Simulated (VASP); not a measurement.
# Lattice of Ba2CoWO6 across functionals and dispersion corrections

Aim: relax Ba2CoWO6 at several levels and hold each cell against experiment. The levels: LDA, PBEsol, r2SCAN, r2SCAN + rVV10, optB86b-vdW and PBEsol + D3(BJ). The start is a cell from a database of measured crystal structures.

Calculated with VASP 6.6.1; LDA, spin-polarised from a ferromagnetic start (one magnetic atom a cell); plane waves and PAW (Ba_sv, Co, W, O), in the first sound run; inputs show where later runs differ.

### Step 1. Set-up

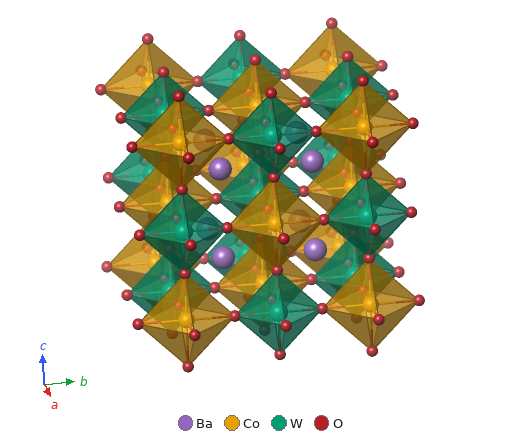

Start, viewed slightly off an axis; barium purple, cobalt orange, tungsten teal, oxygen red. This picture shows the conventional cell, with its axes. Some periodic images of atoms are drawn too.

### Step 2. Relaxation with LDA

Properties are meant for the cell that this level of theory prefers, so cell and atoms are relaxed first (ISIF = 3) until forces and stress are small; EDIFFG sets the threshold. LDA, the lowest rung, knows the local density alone.

INCAR reads:

```
SYSTEM = Ba2CoWO6
PREC = Accurate
ENCUT = 560
EDIFF = 1E-06
NELM = 100
ISMEAR = -1
SIGMA = 0.05
LREAL = .FALSE.
ALGO = Normal
GGA = CA
NBANDS = 52
ISPIN = 2
MAGMOM = 0 0 2 0 0 0 0 0 0 0
LASPH = .TRUE.
LMAXMIX = 4
LORBIT = 11
LWAVE = .FALSE.
LCHARG = .FALSE.
KPAR = 8
IBRION = 2
NSW = 60
ISIF = 3
EDIFFG = -0.01
```

POSCAR reads:

```
Ba2CoWO6
1.0
    0.0000000000      4.0539950000      4.0539950000
    4.0539950000      0.0000000000      4.0539950000
    4.0539950000      4.0539950000      0.0000000000
Ba Co W O
2 1 1 6
Direct
    0.2500000000      0.2500000000      0.2500000000
    0.7500000000      0.7500000000      0.7500000000
    0.0000000000      0.0000000000      0.0000000000
    0.5000000000      0.5000000000      0.5000000000
    0.7375000000      0.2625000000      0.2625000000
    0.2625000000      0.7375000000      0.2625000000
    0.2625000000      0.7375000000      0.7375000000
    0.7375000000      0.2625000000      0.7375000000
    0.2625000000      0.2625000000      0.7375000000
    0.7375000000      0.7375000000      0.2625000000
```

KPOINTS reads:

```
Automatic mesh
0
Gamma
5 5 5
0 0 0
```

The projector-augmented-wave data sets are Ba_sv, Co, W and O (PBE family, release 64).

Started as:

```bash
$ mpirun -np 8 vasp_std
```

The log of the run:

```text
[banner, memory and clock lines left out]
running    8 mpi-ranks, on    1 nodes
 distrk:  each k-point on    1 cores,    8 groups
 distr:  one band on    1 cores,    1 groups

 POSCAR found type information on POSCAR BaCoW O
 POSCAR found :  4 types and      10 ions
|                                                                             |
|           W    W    AA    RRRRR   N    N  II  N    N   GGGG   !!!           |
|           W    W   A  A   R    R  NN   N  II  NN   N  G    G  !!!           |
|           W    W  A    A  R    R  N N  N  II  N N  N  G       !!!           |
|           W WW W  AAAAAA  RRRRR   N  N N  II  N  N N  G  GGG   !            |
|           WW  WW  A    A  R   R   N   NN  II  N   NN  G    G                |
|           W    W  A    A  R    R  N    N  II  N    N   GGGG   !!!           |
|                                                                             |
|     For optimal performance we recommend to set                             |
|       NCORE = 2 up to number-of-cores-per-socket                            |
|     NCORE specifies how many cores store one orbital (NPAR=cpu/NCORE).      |
|     This setting can greatly improve the performance of VASP for DFT.       |
|     The default, NCORE=1 might be grossly inefficient on modern             |
|     multi-core architectures or massively parallel machines. Do your        |
|     Unfortunately you need to use the default for GW and RPA                |
|     calculations (for HF NCORE is supported but not extensively tested      |
|     yet).                                                                   |
|                                                                             |

|                                                                             |
|               ----> ADVICE to this user running VASP <----                  |
|                                                                             |
|     You enforced a specific xc type in the INCAR file but a different       |
|     [... a line on the potential file left out ...]
|     I HOPE YOU KNOW WHAT YOU ARE DOING!                                     |
|                                                                             |

 LDA part: xc-table for (Slater(with rela. corr.)+CA(PZ))
 , standard interpolation
 POSCAR, INCAR and KPOINTS ok, starting setup
 FFT: planning ... GRIDC
 FFT: planning ... GRID_SOFT
 FFT: planning ... GRID
 WAVECAR not read
 entering main loop
       N       E                     dE             d eps       ncg     rms          rms(c)
DAV:   1     0.650714401567E+03    0.65071E+03   -0.34799E+04  2080   0.143E+03
DAV:   2    -0.231338854494E+02   -0.67385E+03   -0.61956E+03  2316   0.370E+02
DAV:   3    -0.965390262497E+02   -0.73405E+02   -0.71140E+02  2456   0.136E+02
DAV:   4    -0.100165185492E+03   -0.36262E+01   -0.35968E+01  2968   0.271E+01
DAV:   5    -0.100276721159E+03   -0.11154E+00   -0.11133E+00  2872   0.440E+00    0.612E+01
DAV:   6    -0.942054553528E+02    0.60713E+01   -0.13011E+02  2848   0.637E+01    0.493E+01
DAV:   7    -0.928871954852E+02    0.13183E+01   -0.56460E+01  2652   0.109E+02    0.456E+01
DAV:   8    -0.867663189122E+02    0.61209E+01   -0.27099E+02  3096   0.351E+01    0.220E+01
DAV:   9    -0.857750746294E+02    0.99124E+00   -0.22186E+00  2572   0.828E+00    0.946E+00
DAV:  10    -0.847805531442E+02    0.99452E+00   -0.59590E-01  3112   0.101E+01    0.621E+00
DAV:  11    -0.846650726892E+02    0.11548E+00   -0.12781E-01  3024   0.229E+00    0.509E+00
DAV:  12    -0.845299405978E+02    0.13513E+00   -0.32139E-01  3100   0.509E+00    0.467E+00
DAV:  13    -0.847201581594E+02   -0.19022E+00   -0.12658E-01  2928   0.257E+00    0.635E+00
DAV:  14    -0.846322169528E+02    0.87941E-01   -0.18863E-02  2848   0.148E+00    0.605E+00
DAV:  15    -0.846495068601E+02   -0.17290E-01   -0.51850E-03  3084   0.727E-01    0.574E+00
DAV:  16    -0.848668633441E+02   -0.21736E+00   -0.23844E-01  2764   0.506E+00    0.212E+00
DAV:  17    -0.848326405881E+02    0.34223E-01   -0.98530E-02  2852   0.192E+00    0.159E+00
DAV:  18    -0.847432089072E+02    0.89432E-01   -0.28735E-01  2816   0.727E+00    0.632E+00
DAV:  19    -0.847146156990E+02    0.28593E-01   -0.52446E-01  2552   0.745E+00    0.571E+00
DAV:  20    -0.847791526170E+02   -0.64537E-01   -0.24414E-02  2804   0.144E+00    0.378E+00
DAV:  21    -0.848243795807E+02   -0.45227E-01   -0.23767E-02  2620   0.220E+00    0.826E-01
DAV:  22    -0.848268831124E+02   -0.25035E-02   -0.57735E-03  2836   0.350E-01    0.495E-01
DAV:  23    -0.848276763907E+02   -0.79328E-03   -0.47881E-04  3064   0.220E-01    0.179E-01
DAV:  24    -0.848277189596E+02   -0.42569E-04   -0.17633E-04  3080   0.148E-01    0.457E-02
DAV:  25    -0.848277133205E+02    0.56391E-05   -0.35365E-05  2440   0.299E-02    0.708E-02
DAV:  26    -0.848277259333E+02   -0.12613E-04   -0.35036E-06  1860   0.225E-02    0.343E-02
DAV:  27    -0.848277280915E+02   -0.21582E-05   -0.10118E-05  2436   0.395E-02    0.115E-02
DAV:  28    -0.848277281077E+02   -0.16191E-07   -0.14150E-06  1512   0.100E-02
   1 F= -.84827728E+02 E0= -.84803794E+02  d E =-.848277E+02  mag=    -3.0004
 curvature:   0.00 expect dE= 0.000E+00 dE for cont linesearch  0.000E+00
 trial: gam= 0.00000 g(F)=  0.152E+00 g(S)=  0.266E+00 ort = 0.000E+00 (trialstep = 0.100E+01)
 search vector abs. value=  0.418E+00
 bond charge predicted
       N       E                     dE             d eps       ncg     rms          rms(c)
DAV:   1    -0.868149557768E+02   -0.19872E+01   -0.83581E+01  2176   0.481E+01    0.110E+01
DAV:   2    -0.855524984194E+02    0.12625E+01   -0.10683E+01  2780   0.216E+01    0.852E+00
DAV:   3    -0.851656613407E+02    0.38684E+00   -0.27834E+00  2976   0.223E+01    0.516E+00
DAV:   4    -0.850241997901E+02    0.14146E+00   -0.87280E-01  3036   0.789E+00    0.196E+00
DAV:   5    -0.850154698884E+02    0.87299E-02   -0.55611E-02  2852   0.124E+00    0.971E-01
DAV:   6    -0.850141293086E+02    0.13406E-02   -0.10738E-02  3264   0.623E-01    0.463E-01
DAV:   7    -0.850140228721E+02    0.10644E-03   -0.36122E-03  3344   0.588E-01    0.231E-01
DAV:   8    -0.850141474633E+02   -0.12459E-03   -0.29653E-04  2816   0.104E-01    0.135E-01
DAV:   9    -0.850141627440E+02   -0.15281E-04   -0.49881E-05  2812   0.345E-02    0.607E-02
DAV:  10    -0.850141576768E+02    0.50672E-05   -0.30289E-05  2588   0.544E-02    0.244E-02
DAV:  11    -0.850141577847E+02   -0.10792E-06   -0.26191E-06  1772   0.937E-03
   2 F= -.85014158E+02 E0= -.84991892E+02  d E =-.186430E+00  mag=    -2.9983
[...]
3 F= -.85018242E+02 E0= -.84995827E+02  d E =-.190514E+00  mag=    -2.9991
[...]
4 F= -.84995345E+02 E0= -.84973077E+02  d E =0.228974E-01  mag=    -2.9972
 trial-energy change:    0.022897  1 .order    0.020047   -0.085245    0.125339
 step:   0.3763(harm=  0.3951)  dis= 0.01070  next Energy=   -85.034513 (dE=-0.163E-01)
 bond charge predicted
       N       E                     dE             d eps       ncg     rms          rms(c)
DAV:   1    -0.850273581760E+02   -0.32013E-01   -0.98183E+00  2096   0.143E+01    0.175E+00
DAV:   2    -0.850469723820E+02   -0.19614E-01   -0.39229E-01  2940   0.429E+00    0.317E+00
DAV:   3    -0.850378558921E+02    0.91165E-02   -0.25517E-02  2884   0.159E+00    0.225E+00
DAV:   4    -0.850369549529E+02    0.90094E-03   -0.44870E-03  3104   0.774E-01    0.138E+00
DAV:   5    -0.850345227909E+02    0.24322E-02   -0.12263E-02  2944   0.112E+00    0.153E-01
DAV:   6    -0.850345599211E+02   -0.37130E-04   -0.10180E-03  2860   0.159E-01    0.903E-02
DAV:   7    -0.850345266439E+02    0.33277E-04   -0.10635E-04  3028   0.903E-02    0.524E-02
DAV:   8    -0.850344963925E+02    0.30251E-04   -0.10201E-04  3112   0.764E-02    0.256E-02
DAV:   9    -0.850344977439E+02   -0.13514E-05   -0.20815E-05  2388   0.223E-02    0.576E-03
DAV:  10    -0.850344977018E+02    0.42065E-07   -0.38896E-07  1132   0.485E-03
   5 F= -.85034498E+02 E0= -.85012151E+02  d E =-.162554E-01  mag=    -2.9986
 curvature:  -0.24 expect dE=-0.209E-04 dE for cont linesearch -0.145E-06
 trial: gam=-0.00972 g(F)=  0.776E-05 g(S)=  0.796E-04 ort =-0.254E-03 (trialstep = 0.856E+00)
 search vector abs. value=  0.102E-03
 reached required accuracy - stopping structural energy minimisation
```

Elapsed: 2.6 min, on 8 MPI ranks of Intel Xeon 6975P-C (Granite Rapids), shared host; peak memory 3.2 GiB; 18 min of CPU time.

The logs omit lines about the potential files and the build; timing stands in the text.

OUTCAR, selected parts (step 2):

```text
ion  position               nearest neighbor table
   1  0.250  0.250  0.250-   5 2.87   6 2.87   9 2.87   7 2.87   8 2.87   9 2.87   6 2.87   7 2.87
                            10 2.87   5 2.87   8 2.87  10 2.87   3 3.51   3 3.51   4 3.51   3 3.51
   2  0.750  0.750  0.750-   6 2.87   7 2.87   9 2.87   5 2.87   8 2.87   9 2.87   5 2.87   6 2.87
                            10 2.87   7 2.87   8 2.87  10 2.87   4 3.51   4 3.51   4 3.51   3 3.51
   3  0.000  0.000  0.000-   5 2.13   6 2.13   7 2.13   8 2.13   9 2.13  10 2.13   2 3.51   2 3.51
                             2 3.51   1 3.51   1 3.51   1 3.51   2 3.51   1 3.51
   4  0.500  0.500  0.500-   5 1.93   6 1.93   7 1.93   8 1.93   9 1.93  10 1.93   1 3.51   1 3.51
                             1 3.51   2 3.51   2 3.51   2 3.51   2 3.51   1 3.51
   5  0.737  0.263  0.263-   4 1.93   3 2.13   1 2.87   1 2.87   2 2.87   2 2.87
   6  0.263  0.737  0.263-   4 1.93   3 2.13   1 2.87   1 2.87   2 2.87   2 2.87
   7  0.263  0.737  0.737-   4 1.93   3 2.13   2 2.87   1 2.87   1 2.87   2 2.87
   8  0.737  0.263  0.737-   4 1.93   3 2.13   2 2.87   1 2.87   1 2.87   2 2.87
   9  0.263  0.263  0.737-   4 1.93   3 2.13   1 2.87   1 2.87   2 2.87   2 2.87
  10  0.737  0.737  0.263-   4 1.93   3 2.13   2 2.87   1 2.87   1 2.87   2 2.87

  LATTYP: Found a face centered cubic cell.
 ALAT       =     8.1079900000

 Subroutine GETGRP returns: Found 48 space group operations
 (whereof 48 operations were pure point group operations)

The static configuration has the point symmetry O_h .

 Found     10 irreducible k-points:

   k-points           NKPTS =     10   k-points in BZ     NKDIM =     10   number of bands    NBANDS=     52

   dimension x,y,z NGX =    48 NGY =   48 NGZ =   48
   dimension x,y,z NGXF=    96 NGYF=   96 NGZF=   96

   ENCUT  =  560.0 eV  41.16 Ry    6.42 a.u.  11.06 11.06 11.06*2*pi/ulx,y,z

   NELECT =      71.0000    total number of electrons

 k-points in reciprocal lattice and weights: Automatic mesh
   0.00000000  0.00000000  0.00000000       0.008
   0.20000000  0.00000000  0.00000000       0.064
   0.40000000  0.00000000  0.00000000       0.064
   0.20000000  0.20000000  0.00000000       0.048
   0.40000000  0.20000000  0.00000000       0.192
  -0.40000000  0.20000000  0.00000000       0.192
  -0.20000000  0.20000000  0.00000000       0.096
   0.40000000  0.40000000  0.00000000       0.048
  -0.40000000  0.40000000  0.00000000       0.096
  -0.40000000  0.40000000  0.20000000       0.192

 average (electrostatic) potential at core
       1 -33.2175       2 -33.2175       3 -83.4459       4 -42.3842       5 -70.1059
       6 -70.1059       7 -70.1059       8 -70.1059       9 -70.1059      10 -70.1059

 E-fermi :   4.8755

 spin component 1
 k-point     1 :       0.0000    0.0000    0.0000
  band No.  band energies     occupation
    ...
     31       3.0337      1.00000
     32       3.0337      1.00000
     33       3.9706      1.00000
     34       3.9706      1.00000
     35       3.9706      1.00000
     36       5.7816      0.00000
     37       5.7816      0.00000
     38       6.8526      0.00000
     39       6.8526      0.00000
     40       6.8526      0.00000
    ...

 k-point     2 :       0.2000    0.0000    0.0000
  band No.  band energies     occupation
    ...
     31       2.8073      1.00000
     32       2.9177      1.00000
     33       4.2606      1.00000
     34       4.3292      0.99998
     35       4.3292      0.99998
     36       6.1187      0.00000
     37       6.1187      0.00000
     38       6.7436      0.00000
     39       6.7621      0.00000
     40       6.7621      0.00000
    ...

 k-point     3 :       0.4000    0.0000    0.0000
  band No.  band energies     occupation
    ...
     31       2.4270      1.00000
     32       2.6479      1.00000
     33       4.7136      0.96227
     34       4.7671      0.89725
     35       4.7672      0.89722
     36       6.5056      0.00000
     37       6.5348      0.00000
     38       6.5348      0.00000
     39       6.6566      0.00000
     40       6.6566      0.00000
    ...

 k-point     4 :       0.2000    0.2000    0.0000
  band No.  band energies     occupation
    ...
     31       2.6954      1.00000
     32       3.0011      1.00000
     33       3.9936      1.00000
     34       4.5735      0.99762
     35       4.5735      0.99762
     36       5.7851      0.00000
     37       6.3524      0.00000
     38       6.7193      0.00000
     39       6.8145      0.00000
     40       6.8145      0.00000
    ...

 k-point     5 :       0.4000    0.2000    0.0000
  band No.  band energies     occupation
    ...
     30       2.3023      1.00000
     31       2.3762      1.00000
     32       2.8403      1.00000
     33       4.3472      0.99997
     34       4.8713      0.52086
     35       4.8831      0.46185
     36       6.1119      0.00000
     37       6.5279      0.00000
     38       6.5694      0.00000
     39       6.7631      0.00000
    ...

 k-point     6 :      -0.4000    0.2000    0.0000
  band No.  band energies     occupation
    ...
     30       2.2953      1.00000
     31       2.3118      1.00000
     32       2.5954      1.00000
     33       4.7779      0.87555
     34       4.8532      0.60957
     35       4.9070      0.34730
     36       6.3472      0.00000
     37       6.4227      0.00000
     38       6.6301      0.00000
     39       6.6722      0.00000
    ...

  Total        0.0741779      0.0741779      0.0741779     -0.0000000      0.0000000      0.0000000
  in kB        0.9393424      0.9393424      0.9393424     -0.0000000      0.0000000      0.0000000
  external PRESSURE =       0.9393424 kB  Pullay stress =       0.0000000 kB

  energy-cutoff  :      560.00
  volume of cell :      126.52
      direct lattice vectors                 reciprocal lattice vectors
    -0.000000000  3.984529052  3.984529052    -0.125485344  0.125485344  0.125485344
     3.984529052 -0.000000000  3.984529052     0.125485344 -0.125485344  0.125485344
     3.984529052  3.984529052  0.000000000     0.125485344  0.125485344 -0.125485344

 POSITION                                       TOTAL-FORCE (eV/Angst)
 -----------------------------------------------------------------------------------
      1.99226      1.99226      1.99226        -0.000000      0.000000      0.000000
      5.97679      5.97679      5.97679        -0.000000     -0.000000      0.000000
      0.00000      0.00000      0.00000        -0.000000     -0.000000      0.000000
      3.98453      3.98453      3.98453        -0.000000     -0.000000      0.000000
      2.05096      3.98453      3.98453         0.005177     -0.000000      0.000000
      3.98453      2.05096      3.98453        -0.000000      0.005177      0.000000
      5.91810      3.98453      3.98453        -0.005177     -0.000000      0.000000
      3.98453      5.91810      3.98453        -0.000000     -0.005177      0.000000
      3.98453      3.98453      2.05096        -0.000000     -0.000000      0.005177
      3.98453      3.98453      5.91810        -0.000000     -0.000000     -0.005177
 -----------------------------------------------------------------------------------
    total drift:                               -0.000000     -0.000000     -0.000000

  FREE ENERGIE OF THE ION-ELECTRON SYSTEM (eV)
  ---------------------------------------------------
  free  energy   TOTEN  =       -85.0344977018 eV

  energy  without entropy=      -84.9898038312  energy(sigma->0) =      -85.01215077

 reached required accuracy - stopping structural energy minimisation

 total charge
# of ion       s       p       d       tot
------------------------------------------
    1        2.000   5.618   0.340   7.958
    2        2.000   5.618   0.340   7.958
    3        0.317   0.436   7.133   7.887
    4        0.696   1.099   4.233   6.027
    5        1.547   3.455   0.000   5.002
    6        1.547   3.455   0.000   5.002
    7        1.547   3.455   0.000   5.002
    8        1.547   3.455   0.000   5.002
    9        1.547   3.455   0.000   5.002
   10        1.547   3.455   0.000   5.002
--------------------------------------------------
tot         14.294  33.503  12.046  59.843

 magnetization (x)
# of ion       s       p       d       tot
------------------------------------------
    1        0.000   0.000   0.005   0.005
    2        0.000   0.000   0.005   0.005
    3       -0.007  -0.009  -2.534  -2.550
    4       -0.013  -0.027   0.051   0.011
    5       -0.008  -0.066   0.000  -0.074
    6       -0.008  -0.066   0.000  -0.074
    7       -0.008  -0.066   0.000  -0.074
    8       -0.008  -0.066   0.000  -0.074
    9       -0.008  -0.066   0.000  -0.074
   10       -0.008  -0.066   0.000  -0.074
--------------------------------------------------
tot         -0.066  -0.432  -2.473  -2.971

[... 6 further parts left out ...]
```

CONTCAR:

```
Ba2CoWO6
   1.00000000000000
    -0.0000000000000000    3.9845290515658278    3.9845290515658278
     3.9845290515658278   -0.0000000000000000    3.9845290515658278
     3.9845290515658278    3.9845290515658278    0.0000000000000000
  Ba              Co              W               O
     2     1     1     6
Direct
     0.2500000000000000    0.2500000000000000    0.2500000000000000
     0.7500000000000000    0.7500000000000000    0.7500000000000000
     0.0000000000000000    0.0000000000000000    0.0000000000000000
     0.5000000000000000    0.5000000000000000    0.5000000000000000
     0.7426343663504519    0.2573656336495481    0.2573656336495481
     0.2573656336495481    0.7426343663504519    0.2573656336495481
     0.2573656336495481    0.7426343663504519    0.7426343663504519
     0.7426343663504519    0.2573656336495481    0.7426343663504519
     0.2573656336495481    0.2573656336495481    0.7426343663504519
     0.7426343663504519    0.7426343663504519    0.2573656336495481
```

The cell holds one magnetic atom, so no antiferromagnetic order fits into it. Experiment finds antiferromagnetic order in this phase (below 14 K, arxiv:2408.08680), so this ferromagnetic run describes another state. The k-mesh is coarse for a metal. Harder data sets than Ba_sv exist (the GW ones), and pressures, volumes and forces can shift noticeably with them. The PAW data sets were made with PBE, though LDA sets exist; this is a small mismatch. Oxides and halides of Co are often magnetic insulators, and a metal at this level, without U or exact exchange, may be an artefact. The data set W keeps the semicore shell frozen, which is cheaper and a little less accurate. The run keeps the 48 symmetry operations of its start, so it cannot find a distortion of lower symmetry.

(Continued in part 2 of 4.)

[Lines on the potential files, build, host, timing and source positions are cut from VASP's logs without a mark.]

[Logs are printed without paths, hosts, clocks, repeated set-up lines and the standing remarks that a program may print on its own settings, such as how far it seeks lower states.]

[Hosts, paths, dates, database ids (printed as entryN), source tags and the programs' standing remarks are cut or masked in the printed files.]

[A measured line is paired with the nearest computed mode of its activity, which favours agreement.]

[In band tables of VASP the shares of atoms and orbitals are scaled to a sum of 1 inside the atoms' spheres.]
